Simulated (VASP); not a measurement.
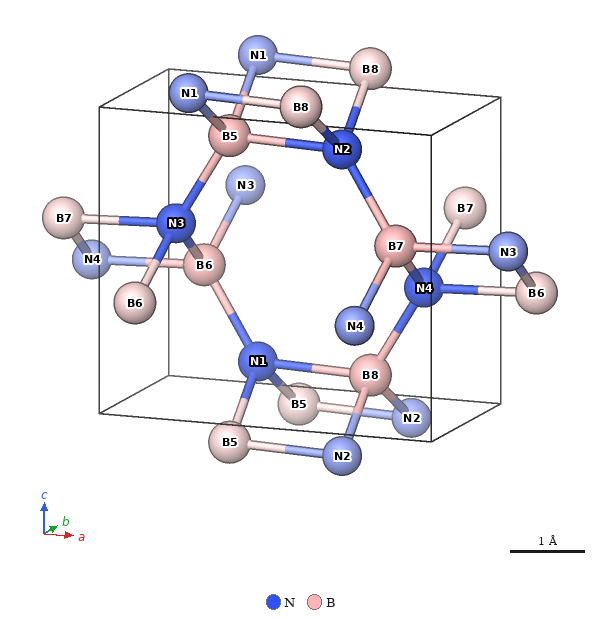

The structure as given in the input (ball-and-stick view of the cell of the calculation, seen slightly off an axis; neighbours outside the cell are drawn fainter; atoms are numbered from 1 in the order of the input). Near neighbours in the crystal (not all of them lie inside the picture): N has 4 B at 1.51 to 1.65 Å; B has 4 N at 1.51 to 1.65 Å.

## Dielectric calculation, with input and output: BN

The run: dielectric calculation of BN (8 atoms in the cell). Method and program: Kohn-Sham DFT of a periodic cell, PBE, VASP PAW PBE potentials, recommended, no spin polarisation (VASP 6.6.1).

The structure derives from a Materials Project entry. It belongs to a series of runs on one base structure; here: grid = ENCUT=500 k=4x7x4 EDIFF=1e-08 PREC=Accurate LREAL=False SIGMA=0.01.

**INCAR**
```
  PREC = Accurate
  ENCUT = 500
  EDIFF = 1E-8
  ISMEAR = 0
  SIGMA = 0.01
  LREAL = F
  LASPH = T
  NELM = 100
  ALGO = Normal
  ISIF = 2
  LWAVE = F
  LCHARG = F
  GGA = PE
  LEPSILON = T
```

**KPOINTS**
```
Automatic mesh
0
Gamma
  4 7 4
```

**POSCAR**
```
BN
1.0
    4.8800890000      0.0000000000      0.0000000000
    0.0000000000      2.5914640000      0.0000000000
    0.0000000000      0.0000000000      4.2920490000
N B
4 4
Direct
    0.3211300000      0.7500000000      0.1064860000
    0.6788700000      0.2500000000      0.8935140000
    0.1788700000      0.2500000000      0.6064860000
    0.8211300000      0.7500000000      0.3935140000
    0.3404130000      0.2500000000      0.9070960000
    0.1595870000      0.7500000000      0.4070960000
    0.8404130000      0.2500000000      0.5929040000
    0.6595870000      0.7500000000      0.0929040000
```

Hardware: 1 thread of Intel Xeon (Sapphire Rapids), 64 GiB of memory available, shared host.

Command:
```bash
cat potpaw_PBE.64/N/POTCAR potpaw_PBE.64/B/POTCAR > POTCAR
mpirun -np 1 vasp_std > vasp.out
```

**OSZICAR**
```
N       E                     dE             d eps       ncg     rms          rms(c)
DAV:   1     0.135268128579E+03    0.13527E+03   -0.16709E+04  1512   0.142E+03
DAV:   2    -0.654806329942E+02   -0.20075E+03   -0.19053E+03  2146   0.311E+02
DAV:   3    -0.728346692203E+02   -0.73540E+01   -0.73171E+01  1867   0.630E+01
DAV:   4    -0.729216987644E+02   -0.87030E-01   -0.86927E-01  1886   0.719E+00
DAV:   5    -0.729234791047E+02   -0.17803E-02   -0.17796E-02  1852   0.974E-01    0.138E+01
DAV:   6    -0.686500087723E+02    0.42735E+01   -0.13460E+01  1777   0.223E+01    0.637E+00
DAV:   7    -0.683163173349E+02    0.33369E+00   -0.65639E-01  1924   0.573E+00    0.388E+00
DAV:   8    -0.682442697780E+02    0.72048E-01   -0.23048E-01  1825   0.322E+00    0.366E-01
DAV:   9    -0.682425081785E+02    0.17616E-02   -0.11771E-02  1858   0.822E-01    0.190E-01
DAV:  10    -0.682436780275E+02   -0.11698E-02   -0.19368E-03  1869   0.317E-01    0.565E-02
[... 97 further cycles ...]
RMM:   3    -0.483251124103E+00    0.11428E-01   -0.18249E-02  2635   0.767E-01    0.672E-01
RMM:   4    -0.500507223646E+00   -0.17256E-01   -0.14647E-02  2653   0.710E-01    0.143E-01
RMM:   5    -0.506607980471E+00   -0.61008E-02   -0.35037E-04  2702   0.129E-01    0.419E-02
RMM:   6    -0.508246629488E+00   -0.16386E-02   -0.73277E-05  2717   0.556E-02    0.609E-03
RMM:   7    -0.508346064467E+00   -0.99435E-04   -0.35609E-06  2751   0.104E-02    0.327E-03
RMM:   8    -0.508450875929E+00   -0.10481E-03   -0.20930E-06  2735   0.610E-03    0.678E-04
RMM:   9    -0.508469835067E+00   -0.18959E-04   -0.13555E-06  2727   0.180E-03    0.212E-04
RMM:  10    -0.508468677985E+00    0.11571E-05   -0.15483E-06  2765   0.730E-04    0.570E-05
RMM:  11    -0.508468947865E+00   -0.26988E-06   -0.15760E-06  2377   0.499E-04    0.128E-05
RMM:  12    -0.508468711121E+00    0.23674E-06   -0.17566E-06  1699   0.414E-04    0.457E-06
```

**Parts of OUTCAR**
```
PREC = Accurate
   ENCUT = 500
   EDIFF = 1E-8
   ISMEAR = 0
   LREAL = F
   LASPH = T
   NELM = 100
   ISIF = 2
   GGA = PE
   LEPSILON = T

 Found     36 irreducible k-points:

 Following reciprocal coordinates:
            Coordinates               Weight
  0.000000  0.000000  0.000000      1.000000
  0.250000  0.000000  0.000000      2.000000
  0.500000  0.000000  0.000000      1.000000
  0.000000  0.142857  0.000000      2.000000
  0.250000  0.142857  0.000000      4.000000
  0.500000  0.142857  0.000000      2.000000
   k-points           NKPTS =     36   k-points in BZ     NKDIM =     36   number of bands    NBANDS=     21
   number of dos      NEDOS =    301   number of ions     NIONS =      8
   total plane-waves  NPLWV =  23040
   dimension x,y,z NGX =    36 NGY =   20 NGZ =   32
   dimension x,y,z NGXF=    72 NGYF=   40 NGZF=   64
   ions per type =               4   4
   NGX,Y,Z   is equivalent  to a cutoff of  12.26, 12.83, 12.39 a.u.
   NGXF,Y,Z  is equivalent  to a cutoff of  24.53, 25.66, 24.79 a.u.
 SYSTEM =  unknown system
   PREC   = accura    normal or accurate (medium, high low for compatibility)
   ISTART =      0    job   : 0-new  1-cont  2-samecut
   ICHARG =      2    charge: 1-file 2-atom 10-const
   ISPIN  =      1    spin polarized calculation?
   LNONCOLLINEAR =      F non collinear calculations
   LSORBIT =      F    spin-orbit coupling
   LASPH  =      T    aspherical Exc in radial PAW
   ENCUT  =  500.0 eV  36.75 Ry    6.06 a.u.   8.90  4.72  7.83*2*pi/ulx,y,z
   NELM   =    100;   NELMIN=  2; NELMDL= -5     # of ELM steps
   EDIFF  = 0.1E-07   stopping-criterion for ELM
   LREAL  =      F    real-space projection
   EDIFFG = 0.1E-06   stopping-criterion for IOM
   NSW    =      0    number of steps for IOM
   IBRION =     -1    ionic relax: 0-MD 1-quasi-New 2-CG
   NFREE  =      0    steps in history (QN), initial steepest desc. (CG)
   ISIF   =      2    stress and relaxation
   ISYM   =      2    0-nonsym 1-usesym 2-fastsym
   POTIM  = 0.5000    time-step for ionic-motion
   TEBEG  =    0.0;   TEEND  =   0.0 temperature during run
   PSTRESS=    0.0 pullay stress
   NELECT =      32.0000    total number of electrons
   NUPDOWN=      -1.0000    fix difference up-down
   EMIN   =  10.00;   EMAX   =-10.00  energy-range for DOS
   EFERMI =   0.00;   METHOD = LEGACY
   ISMEAR =     0;   SIGMA  =   0.01  broadening in eV -4-tet -1-fermi 0-gaus
   EFERMI_NEDOS =   21; number of points for ismear=-14 and -15
   IALGO  =     38    algorithm
   IMIX   =      4    mixing-type and parameters
     AMIX     =   0.40;   BMIX     =  1.00
     AMIX_MAG =   1.60;   BMIX_MAG =  1.00
  volume/ion in A,a.u.               =       6.78        45.79
  Fermi-wavevector in a.u.,A,eV,Ry     =   1.372711  2.594047 25.637923  1.884334
  Thomas-Fermi vector in A             =   2.498293
   LORBIT       =      0    0 simple, 1 ext, 2 COOP (PROOUT), +10 PAW based schemes
   GGA     = PE    functional components
   LHFCALC =     F    Hartree Fock is set to
   AEXX    =    0.0000 exact exchange contribution
   IVDW    =     0    specifies the selected vdW correction
   LEPSILON=     T    determine dielectric tensor
   LRPA    =     F    only Hartree local field effects (RPA)
 non-spin polarized calculation
 Gauss-broadening in eV      SIGMA  =   0.01
  energy-cutoff  :      500.00
  volume of cell :       54.28
 maximum number of plane-waves:      1412
 NGX is ok and might be reduce to    36
   NGX = 17   NGY =  9   NGZ = 15

--------------------------------------- Ionic step        1  -------------------------------------------

 number of electron      32.0000000 magnetization

 E-fermi :   5.7523     XC(G=0): -11.8072     alpha+bet :-14.5819

 val. band max:        5.6160381138   @ k =   0.0000   0.0000   0.0000
 cond. band min:      11.3892906020   @ k =   0.5000   0.0000   0.5000
 fundamental gap:      5.7732524882
 Fermi energy:         5.7522923556

 k-point     1 :       0.0000    0.0000    0.0000
  band No.  band energies     occupation
      1     -14.0048      2.00000
      2     -11.4290      2.00000
      3     -10.4280      2.00000
      4      -8.6633      2.00000
      5      -3.1907      2.00000
      6      -2.5626      2.00000
      7      -1.6520      2.00000
      8      -1.2266      2.00000
      9       0.5636      2.00000
     10       1.0672      2.00000
     11       2.9945      2.00000
     12       3.1949      2.00000
     13       4.6577      2.00000
     14       5.2826      2.00000
     15       5.4248      2.00000
     16       5.6160      2.00000
     17      12.2041      0.00000
     18      12.8335      0.00000
     19      13.6686      0.00000
     20      13.8889      0.00000
     21      14.5938      0.00000

 k-point     2 :       0.2500    0.0000    0.0000
  band No.  band energies     occupation
      1     -13.7776      2.00000
      2     -12.1784      2.00000
      3      -9.7813      2.00000
      4      -8.7416      2.00000
      5      -3.3883      2.00000
      6      -3.3216      2.00000
      7      -0.9554      2.00000
      8      -0.5857      2.00000
      9       0.7554      2.00000
     10       1.9168      2.00000
     11       2.1215      2.00000
     12       3.9843      2.00000
     13       4.0664      2.00000
     14       4.3005      2.00000
     15       5.4137      2.00000
     16       5.4269      2.00000
     17      11.7259      0.00000
     18      12.3628      0.00000
     19      13.3307      0.00000
     20      14.6561      0.00000
     21      14.6962      0.00000

 k-point     3 :       0.5000    0.0000    0.0000
  band No.  band energies     occupation
      1     -13.1280      2.00000
      2     -13.1280      2.00000
      3      -9.0871      2.00000
      4      -9.0871      2.00000
      5      -3.6747      2.00000
      6      -3.6747      2.00000
      7      -0.0667      2.00000
      8      -0.0667      2.00000
      9       1.3025      2.00000
     10       1.3025      2.00000
     11       2.7941      2.00000
     12       2.7941      2.00000
     13       4.4294      2.00000
     14       4.4294      2.00000
     15       4.8831      2.00000
     16       4.8831      2.00000
     17      11.6414      0.00000
     18      11.6414      0.00000
     19      13.9588      0.00000
     20      13.9588      0.00000
     21      15.0089      0.00000

 k-point     4 :       0.0000    0.1429    0.0000
  band No.  band energies     occupation
      1     -13.6919      2.00000
      2     -11.1597      2.00000
      3     -10.1989      2.00000
      4      -8.5742      2.00000
      5      -2.9814      2.00000
      6      -2.5092      2.00000
      7      -1.4291      2.00000
      8      -0.9498      2.00000
      9      -0.4809      2.00000
     10       0.6501      2.00000
     11       2.0544      2.00000
     12       2.1176      2.00000
     13       4.2845      2.00000
     14       4.3647      2.00000
     15       4.9496      2.00000
     16       5.5067      2.00000
     17      12.7072      0.00000
     18      13.7104      0.00000
     19      14.2316      0.00000
     20      14.8401      0.00000
     21      14.8706      0.00000

 k-point     5 :       0.2500    0.1429    0.0000
  band No.  band energies     occupation
      1     -13.4674      2.00000
      2     -11.8934      2.00000
      3      -9.5835      2.00000
      4      -8.6406      2.00000
      5      -3.1690      2.00000
      6      -3.0933      2.00000
      7      -0.9038      2.00000
      8      -0.6740      2.00000
      9       0.0436      2.00000
     10       0.5344      2.00000
     11       2.0950      2.00000
     12       3.0533      2.00000
     13       3.9113      2.00000
     14       4.0091      2.00000
     15       4.1321      2.00000
     16       5.3202      2.00000
     17      11.8923      0.00000
     18      13.2971      0.00000
     19      14.1937      0.00000
     20      14.6650      0.00000
     21      15.1480      0.00000

 k-point     6 :       0.5000    0.1429    0.0000
  band No.  band energies     occupation
      1     -12.8269      2.00000
      2     -12.8269      2.00000
      3      -8.9445      2.00000
      4      -8.9445      2.00000
      5      -3.4213      2.00000
      6      -3.4213      2.00000
      7      -0.2549      2.00000
      8      -0.2549      2.00000
      9       0.3215      2.00000
     10       0.3215      2.00000
     11       2.8789      2.00000
     12       2.8789      2.00000
     13       3.6312      2.00000
     14       3.6312      2.00000
     15       4.3278      2.00000
     16       4.3278      2.00000
     17      11.9407      0.00000
     18      11.9407      0.00000
     19      14.4639      0.00000
     20      14.4639      0.00000
     21      15.7096      0.00000

 [... further k-points ...]

  FORCE on cell =-STRESS in cart. coord.  units (eV):
  Direction    XX          YY          ZZ          XY          YZ          ZX
  --------------------------------------------------------------------------------------
  -------------------------------------------------------------------------------------
  Total       -0.0958548      0.0430489      0.0208077      0.0000000      0.0000000      0.0000000
  in kB       -2.8293501      1.2706759      0.6141824      0.0000000      0.0000000      0.0000000
  external PRESSURE =      -0.3148306 kB  Pullay stress =       0.0000000 kB

 VOLUME and BASIS-vectors are now :
 -----------------------------------------------------------------------------
  energy-cutoff  :      500.00
  volume of cell :       54.28
      direct lattice vectors                 reciprocal lattice vectors
     4.880089000  0.000000000  0.000000000     0.204914296  0.000000000  0.000000000
     0.000000000  2.591464000  0.000000000     0.000000000  0.385882266  0.000000000
     0.000000000  0.000000000  4.292049000     0.000000000  0.000000000  0.232988952

 POSITION                                       TOTAL-FORCE (eV/Angst)
 -----------------------------------------------------------------------------------
      1.56714      1.94360      0.45704         0.009309      0.000000      0.067118
      3.31295      0.64787      3.83501        -0.009309      0.000000     -0.067118
      0.87290      0.64787      2.60307        -0.009309     -0.000000      0.067118
      4.00719      1.94360      1.68898         0.009309      0.000000     -0.067118
      1.66125      0.64787      3.89330        -0.008933     -0.000000      0.000581
      0.77880      1.94360      1.74728         0.008933      0.000000      0.000581
      4.10129      0.64787      2.54477        -0.008933      0.000000     -0.000581
      3.21884      1.94360      0.39875         0.008933      0.000000     -0.000581
 -----------------------------------------------------------------------------------
    total drift:                                0.000000      0.000000     -0.000000

  FREE ENERGIE OF THE ION-ELECTRON SYSTEM (eV)
  ---------------------------------------------------
  free  energy   TOTEN  =       -68.2437936420 eV

  energy  without entropy=      -68.2437936420  energy(sigma->0) =      -68.24379364

 HEAD OF MICROSCOPIC STATIC DIELECTRIC TENSOR (INDEPENDENT PARTICLE, excluding Hartree and local field effects)
 ------------------------------------------------------
           4.735240     0.000000     0.000000
           0.000000     4.409850     0.000000
           0.000000    -0.000000     4.298907
 ------------------------------------------------------

 Free energy of the ion-electron system (eV)
  ---------------------------------------------------
  ---------------------------------------------------
  free energy    TOTEN  =        -0.57032819 eV

  energy without entropy =       -0.57032819

------------------------ aborting loop because EDIFF is reached ----------------------------------------

--------------------------------------- Ionic step        2  -------------------------------------------

------------------------ aborting loop because EDIFF is reached ----------------------------------------

--------------------------------------- Ionic step        3  -------------------------------------------

 Free energy of the ion-electron system (eV)
  ---------------------------------------------------
  ---------------------------------------------------
  free energy    TOTEN  =        -0.50846871 eV

  energy without entropy =       -0.50846871

------------------------ aborting loop because EDIFF is reached ----------------------------------------

 PIEZOELECTRIC TENSOR FIELD DIRECTION 3  (e Angst)
 -----------------------------------------------------------------------------
     0.00007  0.00000  0.00000           (  0.00000  0.00000  0.00000)
     0.00000  0.00000  0.00000           (  0.00000  0.00000  0.00000)
     0.00000  0.00000  0.00088           (  0.00000  0.00000  0.00001)

 PIEZOELECTRIC TENSOR FIELD DIRECTION 3  (C/m^2)
 -----------------------------------------------------------------------------
     0.00002  0.00000  0.00000
     0.00000  0.00000  0.00000
     0.00000  0.00000  0.00026

 MACROSCOPIC STATIC DIELECTRIC TENSOR (including local field effects in DFT)
 ------------------------------------------------------
           4.483041     0.000000     0.000000
           0.000000     4.315426     0.000000
           0.000000     0.000000     4.153147
 ------------------------------------------------------

 PIEZOELECTRIC TENSOR (including local field effects)  for field in x, y, z        (e  Angst)
          XX          YY          ZZ          XY          YZ          ZX
  --------------------------------------------------------------------------------
  x     0.00000     0.00000     0.00000     0.00000     0.00000     0.00000
  y     0.00000     0.00000     0.00000     0.00000     0.00000     0.00000
  z     0.00000     0.00000     0.00000     0.00000     0.00000     0.00000

 PIEZOELECTRIC TENSOR (including local field effects)  for field in x, y, z        (C/m^2)
          XX          YY          ZZ          XY          YZ          ZX
  --------------------------------------------------------------------------------
  x     0.00000     0.00000     0.00000     0.00000     0.00000     0.00000
  y     0.00000     0.00000     0.00000     0.00000     0.00000     0.00000
  z     0.00000     0.00000     0.00000     0.00000     0.00000     0.00000

 BORN EFFECTIVE CHARGES (including local field effects) (in |e|, cummulative output)
 ---------------------------------------------------------------------------------
 ion    1
    1    -2.06569     0.00000     0.37886
    2     0.00000    -1.97670     0.00000
    3     0.37027     0.00000    -1.87927
 ion    2
    1    -2.06569     0.00000     0.37886
    2     0.00000    -1.97670     0.00000
    3     0.37027     0.00000    -1.87927
 ion    3
    1    -2.06569     0.00000    -0.37886
    2     0.00000    -1.97670     0.00000
    3    -0.37027     0.00000    -1.87927
 ion    4
    1    -2.06569     0.00000    -0.37886
    2     0.00000    -1.97670     0.00000
    3    -0.37027     0.00000    -1.87927
 ion    5
    1     2.06569     0.00000     0.64277
    2     0.00000     1.97670     0.00000
    3     0.41189     0.00000     1.87927
 ion    6
    1     2.06569     0.00000    -0.64277
    2     0.00000     1.97670     0.00000
    3    -0.41189     0.00000     1.87927
 ion    7
    1     2.06569     0.00000    -0.64277
    2     0.00000     1.97670     0.00000
    3    -0.41189     0.00000     1.87927
 ion    8
    1     2.06569     0.00000     0.64277
    2     0.00000     1.97670     0.00000
    3     0.41189     0.00000     1.87927
```

**CONTCAR**
```
BN
   1.00000000000000
     4.8800889999999999    0.0000000000000000    0.0000000000000000
     0.0000000000000000    2.5914640000000002    0.0000000000000000
     0.0000000000000000    0.0000000000000000    4.2920489999999996
  N               B
     4     4
Direct
     0.3211299999999966    0.7500000000000000    0.1064859999999967
     0.6788700000000034    0.2500000000000000    0.8935140000000033
     0.1788700000000034    0.2500000000000000    0.6064859999999967
     0.8211299999999966    0.7500000000000000    0.3935140000000033
     0.3404129999999981    0.2500000000000000    0.9070960000000028
     0.1595870000000019    0.7500000000000000    0.4070960000000028
     0.8404129999999981    0.2500000000000000    0.5929039999999972
     0.6595870000000019    0.7500000000000000    0.0929039999999972

  0.00000000E+00  0.00000000E+00  0.00000000E+00
  0.00000000E+00  0.00000000E+00  0.00000000E+00
  0.00000000E+00  0.00000000E+00  0.00000000E+00
  0.00000000E+00  0.00000000E+00  0.00000000E+00
  0.00000000E+00  0.00000000E+00  0.00000000E+00
  0.00000000E+00  0.00000000E+00  0.00000000E+00
  0.00000000E+00  0.00000000E+00  0.00000000E+00
  0.00000000E+00  0.00000000E+00  0.00000000E+00
```

**Results in brief**

| quantity | value |
| --- | --- |
| outcome | converged |
| space group (tolerance 0.01 Å) | Pnma (62) |
| electrons treated | 32 |
| Fermi energy of the self-consistent step | 5.752 eV |
| gap on the k-point mesh | 5.77 eV |
| ε∞ (xx, yy, zz) | 4.48, 4.32, 4.15 |
| wall time | 2.5 min |
| peak memory | 0.23 GiB |

**Remarks**

Settings chosen away from the usual ones: grid = ENCUT=500 k=4x7x4 EDIFF=1e-08 PREC=Accurate LREAL=False SIGMA=0.01. The settings depart from the standard set-up of this series, which can bear on the numbers.
